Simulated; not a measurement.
# Hf₄CN₄: single-point calculation

The run: single-point calculation of Hf₄CN₄ (slab, 9 atoms in the cell). Method and program: DFT, PBEsol, plane waves, PAW, no spin polarisation.

The structure derives from an entry of the Crystallography Open Database. Some settings of this run were made unusual or wrong on purpose.

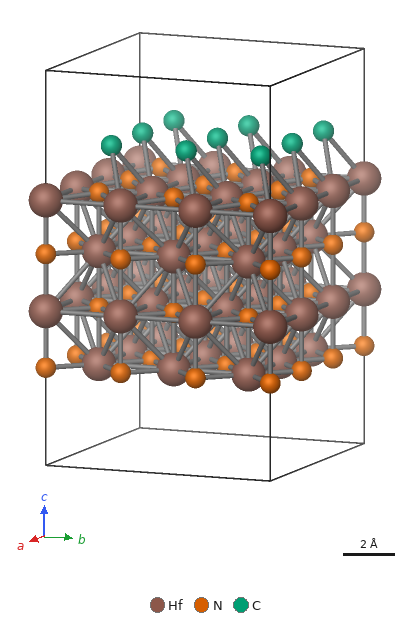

Figure 1. The structure as given in the input (ball-and-stick view of the 3 × 3 repeat of the cell, with the vacuum cut short, seen slightly off an axis). An atom can appear more than once, as a periodic image.

## The input
```yaml
crystal:
  lattice:
    - [3.1830776023, 0.0, 0.0]
    - [0.0, 3.1830776023, 0.0]
    - [0.0, 0.0, 25.752327273]
  atoms:
    - { symbol: Hf, position: [0.5, 0.5, 0.330067256] }
    - { symbol: "N", position: [0.0, 0.0, 0.330067256] }
    - { symbol: Hf, position: [0.0, 0.0, 0.4174681241] }
    - { symbol: "N", position: [0.5, 0.5, 0.4174681241] }
    - { symbol: Hf, position: [0.5, 0.5, 0.5047187379] }
    - { symbol: "N", position: [0.0, 0.0, 0.505813582] }
    - { symbol: Hf, position: [0.0, 0.0, 0.5887746984] }
    - { symbol: "N", position: [0.5, 0.5, 0.5949915616] }
    - { symbol: C, position: [0.5, 0.6666666667, 0.6690492067] }
basis:
  ecutwfc: 420
kpoints:
  mp_grid: { grid: [9, 9, 1] }
hamiltonian:
  xc: pbesol
scf:
  occupations: { method: fixed }
  max_iter: 80
output:
  forces: true
  eigenvalues: true
  stress: true
efield:
  axis: 3
  dipole_correction: true
  ramp_width: 0.04
```

Launched with:
```bash
dft run input.yaml --threads 2 --pin off --max-ram 5120MiB --backend cpu --events-out ev --progress --plain --runs-dir out
```

## Output
```
Engine: dft, x86_64-unknown-linux-gnu
Pseudopotentials: kind: paw
Pseudopotential: Hf, paw, valence charge 26, recommended cutoff 420 eV (normal), Hf.paw
Pseudopotential: N, paw, valence charge 5, recommended cutoff 420 eV (normal), N.paw
Pseudopotential: C, paw, valence charge 4, recommended cutoff 420 eV (normal), C.paw
Functional definition: PBEsol
  exchange = pbesol_x
  correlation = pbesol_c
Crystal: 9 atoms, lattice volume = 260.922 Å³
Basis set: ecut = 420 eV, 5135 PW (Γ), exchange–correlation on 48×48×360 points (8 copies of the dense FFT grid, shifted against one another)
Bands: 77, of which v1, the nominal top of the filled ones, is band 64 counted from 1 (63 counted from 0)
Symmetry: 2 space group operations
Space group: Pm (ITA 6), of the structure as read, at distance tolerance 6.4e-5 Å
k-points: 25 of 81 (time reversal used)
Non-local potential: Hf, projectors of the file, l = 0: 3, l = 1: 2, l = 2: 2, l = 3: 3
Non-local potential: N, projectors of the file, l = 0: 2, l = 1: 2, l = 2: 1
Non-local potential: C, projectors of the file, l = 0: 2, l = 1: 2, l = 2: 1
PAW form: soft (Blöchl's): semilocal exchange-correlation on the pseudo side does not see the compensation charge
PAW frozen core: Hf, regenerated for the run's functional, and the local potential with it (the file was generated under x = pbe(κ = 0.804, μ = 0.2195149727645171), c = pbe(β = 0.06672455060314922))
PAW frozen core: N, regenerated for the run's functional, and the local potential with it (the file was generated under x = pbe(κ = 0.804, μ = 0.2195149727645171), c = pbe(β = 0.06672455060314922))
PAW frozen core: C, regenerated for the run's functional, and the local potential with it (the file was generated under x = pbe(κ = 0.804, μ = 0.2195149727645171), c = pbe(β = 0.06672455060314922))
PAW one-centre angular grid: Hf, 590 points (default); XC on 64 Gauss nodes
PAW one-centre angular grid: N, 110 points (default); XC on 64 Gauss nodes
PAW one-centre angular grid: C, 110 points (default); XC on 64 Gauss nodes
Initial density: superposition of atomic densities (neutral atoms: chi_scale 0, normalization atom), corrected by the library's trained network
Initial wavefunctions: pseudopotential atomic-orbital guess
Functional: x = pbesol(κ = 0.804, μ = 0.12345679012345678), c = pbesol(β = 0.046)
SCF iter   1: F=—  HF=-64158.981567 eV  |F-HF|=—  |Δ(HF+E_count)|=         —  Δρ=1.14e-2  dr2=2.40e0  ethr=1.77e-3  p=-0.199 e·Å  D=-1.38e-1 V/Å  ΔV_dip=3.55 eV  dr2_dipole=1.28e0  V_vac-E_F(+/−)=5.20/1.65 eV  ⟨swp⟩=4.6  Hψ=6861  notcnv=0  defer=252
efield: sawtooth ramp at fractional position 0.9796 (placed from the atoms, in the widest stretch of the axis that holds none; the zero of the levels goes with the place), width 0.0400; the density the first Hamiltonian is built on has a dipole p = -0.199 e·Å; the dipole correction subtracts the counter field D = -1.38e-1 V/Å, which shifts the + side's vacuum level by +3.55 eV against the − side's; the planar-averaged density in the ramp window peaks in size at 2.8e-5 e/Å³
preconditioner: auto → Resta (q_TF=auto, 2.423 Å⁻¹)  ε∞=3.2  [insulator: Δε(μ)=0.008 eV  Ē_g=16.902 eV  n_scr=62 (ndim 8)  ℏωp=25.2 eV  f_vac=0.557  ε∞_Penn≈3.2  vacuum switching on, ρ_ref=2.1e-2 e/Å³]
SCF iter   2: F=—  HF=-64164.699232 eV  |F-HF|=—  |Δ(HF+E_count)|=    5.72e0  Δρ=6.19e-2  dr2=2.04e2  ethr=1.77e-3  p=0.116 e·Å  D=8.07e-2 V/Å  ΔV_dip=-2.08 eV  dr2_dipole=1.09e2  V_vac-E_F(+/−)=3.65/5.73 eV  ⟨swp⟩=3.1  Hψ=2836  notcnv=0  defer=268  κ⁻¹=1.0e0(r=1)
density mixer auto → broyden: gapped, with many states about μ (density of states about μ 0.55 of a free-electron gas's, 62 screened modes)
SCF iter   3: F=—  HF=-64158.913364 eV  |F-HF|=—  |Δ(HF+E_count)|=    5.79e0  Δρ=5.36e-3  dr2=5.04e-1  ethr=1.77e-3  p=-0.151 e·Å  D=-1.05e-1 V/Å  ΔV_dip=2.70 eV  dr2_dipole=2.58e-1  V_vac-E_F(+/−)=4.65/1.94 eV  ⟨swp⟩=2.9  Hψ=2640  notcnv=0  defer=266  κ⁻¹=8.3e-4(r=2)
SCF iter   4: F=—  HF=-64158.891539 eV  |F-HF|=—  |Δ(HF+E_count)|=   2.18e-2  Δρ=2.44e-3  dr2=1.26e-1  ethr=3.94e-4  p=-0.173 e·Å  D=-1.20e-1 V/Å  ΔV_dip=3.10 eV  dr2_dipole=1.02e-2  V_vac-E_F(+/−)=4.76/1.66 eV  ⟨swp⟩=2.0  Hψ=2289  notcnv=0  defer=275  κ⁻¹=2.1e-4(r=3)
SCF iter   5: F=—  HF=-64158.889962 eV  |F-HF|=—  |Δ(HF+E_count)|=   1.58e-3  Δρ=1.78e-3  dr2=7.56e-2  ethr=9.86e-5  p=-0.167 e·Å  D=-1.16e-1 V/Å  ΔV_dip=2.99 eV  dr2_dipole=1.09e-2  V_vac-E_F(+/−)=4.74/1.75 eV  ⟨swp⟩=2.1  Hψ=2012  notcnv=0  defer=275  κ⁻¹=3.6e-5(r=4)
SCF iter   6: F=—  HF=-64158.887533 eV  |F-HF|=—  |Δ(HF+E_count)|=   2.43e-3  Δρ=8.91e-4  dr2=1.10e-2  ethr=5.90e-5  p=-0.170 e·Å  D=-1.18e-1 V/Å  ΔV_dip=3.03 eV  dr2_dipole=5.90e-3  V_vac-E_F(+/−)=4.71/1.68 eV  ⟨swp⟩=2.0  Hψ=1875  notcnv=0  defer=273  κ⁻¹=3.2e-6(r=5)
SCF iter   7: F=—  HF=-64158.887572 eV  |F-HF|=—  |Δ(HF+E_count)|=   3.88e-5  Δρ=3.15e-4  dr2=1.56e-3  ethr=8.60e-6  p=-0.168 e·Å  D=-1.16e-1 V/Å  ΔV_dip=3.00 eV  dr2_dipole=9.95e-4  V_vac-E_F(+/−)=4.67/1.67 eV  ⟨swp⟩=2.1  Hψ=2149  notcnv=0  defer=275  κ⁻¹=9.0e-7(r=6)
SCF iter   8: F=—  HF=-64158.887662 eV  |F-HF|=—  |Δ(HF+E_count)|=   8.99e-5  Δρ=1.55e-4  dr2=5.17e-4  ethr=1.22e-6  p=-0.170 e·Å  D=-1.18e-1 V/Å  ΔV_dip=3.03 eV  dr2_dipole=2.67e-4  V_vac-E_F(+/−)=4.68/1.65 eV  ⟨swp⟩=2.0  Hψ=2147  notcnv=0  defer=263  κ⁻¹=9.4e-8(r=7)
SCF iter   9: F=—  HF=-64158.887682 eV  |F-HF|=—  |Δ(HF+E_count)|=   2.07e-5  Δρ=8.00e-5  dr2=3.94e-4  ethr=4.04e-7  p=-0.169 e·Å  D=-1.18e-1 V/Å  ΔV_dip=3.03 eV  dr2_dipole=2.42e-4  V_vac-E_F(+/−)=4.67/1.65 eV  ⟨swp⟩=1.7  Hψ=1870  notcnv=0  defer=224  κ⁻¹=2.0e-8(r=8)
SCF iter  10: F=—  HF=-64158.887689 eV  |F-HF|=—  |Δ(HF+E_count)|=   6.90e-6  Δρ=3.49e-5  dr2=2.51e-5  ethr=3.08e-7  p=-0.170 e·Å  D=-1.18e-1 V/Å  ΔV_dip=3.04 eV  dr2_dipole=1.40e-5  V_vac-E_F(+/−)=4.68/1.64 eV  ⟨swp⟩=1.1  Hψ=1766  notcnv=0  defer=189  κ⁻¹=6.7e-9(r=8)
SCF iter  11: F=—  HF=-64158.887748 eV  |F-HF|=—  |Δ(HF+E_count)|=   5.86e-5  Δρ=1.76e-5  dr2=1.02e-5  ethr=1.96e-8  p=-0.170 e·Å  D=-1.18e-1 V/Å  ΔV_dip=3.03 eV  dr2_dipole=5.92e-6  V_vac-E_F(+/−)=4.67/1.64 eV  ⟨swp⟩=2.0  Hψ=2700  notcnv=0  defer=175  κ⁻¹=4.7e-7(r=8)
SCF iter  12: F=—  HF=-64158.887748 eV  |F-HF|=—  |Δ(HF+E_count)|=   4.38e-8  Δρ=4.83e-6  dr2=1.77e-7  ethr=7.99e-9  p=-0.170 e·Å  D=-1.18e-1 V/Å  ΔV_dip=3.04 eV  dr2_dipole=8.34e-8  V_vac-E_F(+/−)=4.67/1.64 eV  ⟨swp⟩=1.4  Hψ=1806  notcnv=0  defer=175  κ⁻¹=2.8e-7(r=8)
SCF iter  13: F=-64158.887748 eV  HF=-64158.887748 eV  |F-HF|=2.20e-8  |Δ(HF+E_count)|=   5.59e-8  Δρ=2.20e-6  dr2=2.38e-8  ethr=7.81e-11  p=-0.170 e·Å  D=-1.18e-1 V/Å  ΔV_dip=3.04 eV  dr2_dipole=5.84e-9  V_vac-E_F(+/−)=4.67/1.64 eV  ⟨swp⟩=17.4  Hψ=12469  notcnv=0
SCF 1 converged in 13 iterations: F = -64158.887748 eV  dr2 = 2.38e-8
  greatest PAW one-centre occupation: 0.998 electrons in one spin orbital (limit 2), on the Hf atom at site 0 (counted from 0), in its partial waves of l = 3
```

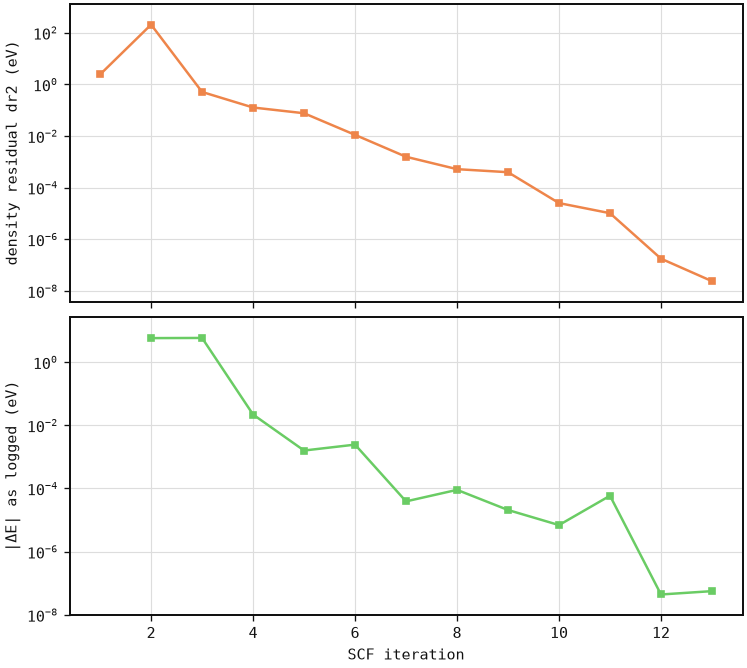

Figure 2. Convergence of the self-consistent field: density residual dr2 and size of the energy change against the SCF iteration. The residual comes down, with one marked jump up, by a factor of about 90, at step 2.

```
SCF converged after 13 iterations
Stability not checked: this state was not tested for a lower state beside it, because the mixer in use, unlike msr1, does not test its closes by its own steps (another_mixer; see scf.mixing.algorithm and scf.lower_state_search)
Free energy (F): -64158.887748 eV
Harris-Foulkes:  -64158.887748 eV  (|F-HF|=2.20e-8)
Internal energy: -64158.887748 eV  (E = F + TS)
E sigma→0 (E₀):  -64158.887748 eV
Fermi energy:    7.131494 eV
Dipole field:    D = -0.117772 V/Å  (p = -0.169821 e·Å, saw-weighted, corrected)
Work function:   Φ+ = 4.6734 eV   Φ− = 1.6405 eV
Levels:          The Fermi level and band energies are counted from a zero that moves with the ramp; work functions are not
--- Per-component energies (eV) ---
  E_band       = -1486.224584
  E_kinetic    = 2290.300879
  E_local      = -279618.635377  (includes V_loc(G=0)·N_el)
  E_nonlocal   = -4742.697488
  E_hartree    = 138209.045945
  E_xc         = -1473.797839
  E_vxc        = -1424.119477  (∫ρ·V_xc dr)
  E_paw        = -27809.768850  (= ΣΔE_a)
  E_vpaw       = 5603.465795  (= ΣTr[D̂ρ^β])
  E_aug_tail   = 0.000368  (compensation charges beyond the density's cutoff)
  E_efield     = 0.010000  (sawtooth field / dipole correction)
  E_vefield    = -12.593237  (∫n·V_field dr)
  E_ewald      = 108981.516751
  E_core_change = 5.137862  (= ΣΔE_core)
  E_smearing   = -0.000000  (= −TS)
  E_closure    = 0.000000  (closes the sum)
  Σ components = -64158.887748   (vs F -64158.887748, Δ=0.00e0)
--- Forces (eV/Å), atoms counted from 1 ---
  atom   1  Hf     0.00000000    -0.11805193     2.08477690
  atom   2  N      0.00000000     0.13002589    -1.12296644
  atom   3  Hf     0.00000000    -0.07489757     0.55759653
  atom   4  N      0.00000000    -0.01179194    -1.18161450
  atom   5  Hf     0.00000000     0.12647738    -0.30671319
  atom   6  N      0.00000000    -0.13644957    -0.12202013
  atom   7  Hf     0.00000000    -0.02901829     3.00962625
  atom   8  N      0.00000000     0.29415797     0.51007466
  atom   9  C      0.00000000    -0.18045148    -3.42873374
  max |Σ_I F_I| component: 2.63e-5 eV/Å
--- Stress (GPa, compression-positive) ---
       -2.657751       0.000000       0.000000
        0.000000      -1.391863      -0.003412
        0.000000      -0.003411      -5.979360
  P = ⅓ Tr σ = -3.3430 GPa (-33.430 kbar)
--- Band table (eV; the first three rows and the last of 25) ---
  k-point 0: bands = ["-57.0797", "-56.7271", "-56.6408", "-56.5972", "-26.0536", "-25.8096", "-25.5969", "-25.5806", "-25.4426", "-25.4161", "-25.4138", "-25.2367", "-25.2307", "-25.1754", "-25.1193", "-25.1097", "-11.3712", "-10.7131", "-10.3967", "-10.0696", "-7.0491", "-7.0298", "-7.0253", "-7.0092", "-6.9777", "-6.9649", "-6.9619", "-6.6851", "-6.6851", "-6.6612", "-6.6412", "-6.6225", "-6.6222", "-6.6127", "-6.5953", "-6.5948", "-6.5600", "-6.5551", "-6.5530", "-6.5529", "-6.5305", "-6.5302", "-6.5266", "-6.5233", "-6.5206", "-6.4952", "-6.4946", "-6.4905", "-3.6446", "-0.4176", "-0.0847", "1.3392", "2.0466", "2.0566", "2.0568", "2.1852", "2.1869", "2.2004", "2.7928", "2.7938", "3.0104", "3.0222", "3.0460", "4.1876", "5.1401", "5.7481", "5.9747", "6.0560", "6.8931", "7.1343", "7.8738", "7.9826", "8.0034", "8.0201", "8.3181", "8.5669", "8.7479"]
  k-point 1: bands = ["-57.0772", "-56.7233", "-56.6388", "-56.5955", "-26.0452", "-25.8202", "-25.6631", "-25.5699", "-25.5544", "-25.4021", "-25.3674", "-25.3081", "-25.2309", "-25.1809", "-25.1419", "-25.1075", "-11.1896", "-10.5586", "-10.2581", "-9.9215", "-7.0465", "-7.0224", "-7.0219", "-7.0073", "-6.9788", "-6.9682", "-6.9581", "-6.6812", "-6.6769", "-6.6563", "-6.6380", "-6.6229", "-6.6180", "-6.6135", "-6.5927", "-6.5919", "-6.5590", "-6.5519", "-6.5472", "-6.5466", "-6.5314", "-6.5276", "-6.5264", "-6.5226", "-6.5218", "-6.4993", "-6.4963", "-6.4901", "-3.5882", "-0.5262", "-0.2172", "1.0215", "1.1299", "1.4590", "1.6653", "1.7651", "1.8514", "1.9617", "2.2295", "2.3702", "2.5266", "3.3467", "3.9507", "4.8804", "5.6462", "5.7935", "5.9615", "6.0670", "6.8470", "7.1286", "7.7532", "7.9460", "8.3030", "8.7839", "8.8861", "8.9380", "9.2987"]
  k-point 2: bands = ["-57.0707", "-56.7134", "-56.6338", "-56.5913", "-26.0385", "-25.8965", "-25.7846", "-25.7217", "-25.5427", "-25.4488", "-25.3971", "-25.3640", "-25.2308", "-25.2175", "-25.1532", "-25.1026", "-10.7078", "-10.1613", "-9.8935", "-9.5358", "-7.0392", "-7.0148", "-7.0096", "-7.0020", "-6.9814", "-6.9602", "-6.9460", "-6.6656", "-6.6549", "-6.6439", "-6.6285", "-6.6241", "-6.6171", "-6.6095", "-6.5816", "-6.5786", "-6.5568", "-6.5436", "-6.5349", "-6.5310", "-6.5304", "-6.5288", "-6.5260", "-6.5193", "-6.5108", "-6.5033", "-6.4988", "-6.4892", "-3.4544", "-1.0058", "-0.8101", "-0.0017", "0.2242", "0.6670", "0.7552", "0.8481", "0.9119", "1.3425", "1.5238", "1.5902", "1.8204", "4.7184", "5.2406", "5.4675", "5.9413", "6.2159", "6.4014", "6.6427", "7.0318", "7.2896", "7.7166", "8.1081", "8.4834", "9.3742", "9.6623", "9.9658", "9.9829"]
  k-point 24: bands = ["-57.0384", "-56.6727", "-56.6045", "-56.5631", "-26.0275", "-26.0092", "-25.8934", "-25.8713", "-25.8672", "-25.6505", "-25.6173", "-25.4935", "-25.4541", "-25.4418", "-25.3893", "-25.3149", "-10.3774", "-10.3496", "-9.8613", "-9.5380", "-7.0445", "-7.0366", "-7.0115", "-7.0069", "-6.9719", "-6.9431", "-6.9365", "-6.6467", "-6.6416", "-6.6404", "-6.6248", "-6.6185", "-6.6023", "-6.5894", "-6.5717", "-6.5701", "-6.5662", "-6.5600", "-6.5528", "-6.5388", "-6.5358", "-6.5312", "-6.5266", "-6.5200", "-6.5128", "-6.5047", "-6.4911", "-6.4747", "-2.4597", "-0.0138", "0.0378", "0.3470", "0.3834", "0.5288", "0.7453", "1.1070", "1.1628", "1.5084", "1.7307", "2.1732", "2.3749", "3.0960", "3.3400", "4.8339", "4.9674", "6.0230", "6.2643", "8.0317", "8.2289", "8.6617", "9.1338", "10.0043", "10.6070", "10.7865", "11.0116", "11.1669", "11.2389"]
```

## What the run reported

| quantity | value |
| --- | --- |
| outcome | converged |
| electrons treated | 128 |
| free energy | −64158.8877 eV |
| Fermi energy | 7.131 eV |
| gap on the k-point mesh | none (metallic) |
| largest force (length of the vector) | 3.433 eV/Å |
| hardware | 2 threads of Intel Xeon @ 2.90GHz (Ice Lake), 32 GiB of memory available, shared host |
| wall time | 27 s (CPU time 53 s) |
| peak memory | 0.81 GiB |

## What went wrong

The input was spoiled on purpose: fixed occupations whatever the gap (`scf.occupations`). Fixed occupations are valid only where a gap stays open. The run converged all the same; its numbers are those of the faulty input and shouldn't be used. Warnings of the run: filled and empty bands overlap.
